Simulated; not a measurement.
# Relaxation around a Cu interstitial in AlN

A Cu interstitial in AlN, a crystal with space group P6₃mc: neutral, in a supercell of 73 atoms whose total spin moment was set to 1 μB. The atoms were relaxed with r²SCAN.

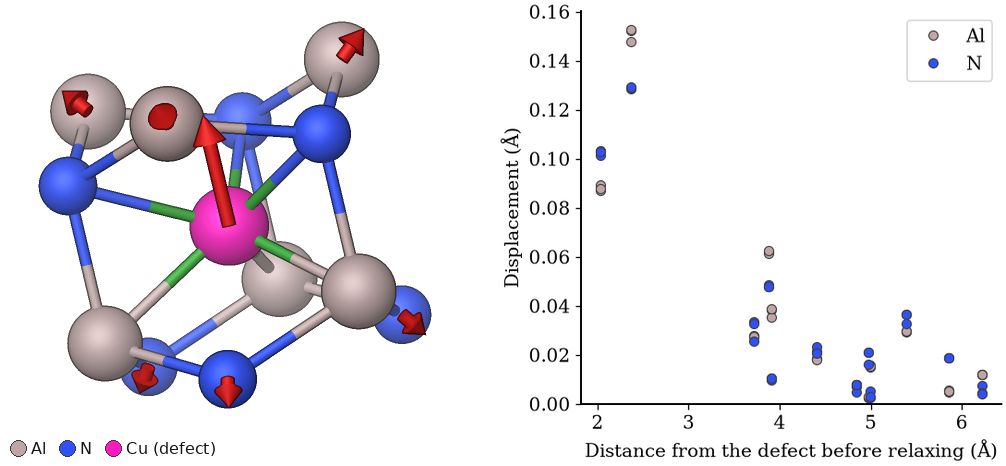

Left: the surroundings of the defect before relaxing, with arrows 3 times as long as the displacements. Right: how far each other atom moves.

The nearest neighbours of the Cu atom are three Al and three N. Some of them move toward it and others away: Al from 2.03 Å to 2.30 Å; N from 2.03 Å to 1.95 Å. Most of their motion is sideways. Three Al from farther out come as near as that, 2.24–2.25 Å away. Cu itself leaves the site's centre by 0.45 Å. The largest displacement of another atom is 0.15 Å; beyond 4.7 Å, half the shortest distance between a defect and its periodic image, no atom moves by more than 0.04 Å.

Run time: 4.7 min on 4 threads of Arm Neoverse V1, shared host (relaxation of atoms, r2SCAN, spin-polarised, Al36CuN36, 73 atoms, k-mesh 1×1×1, cutoff 500 eV).
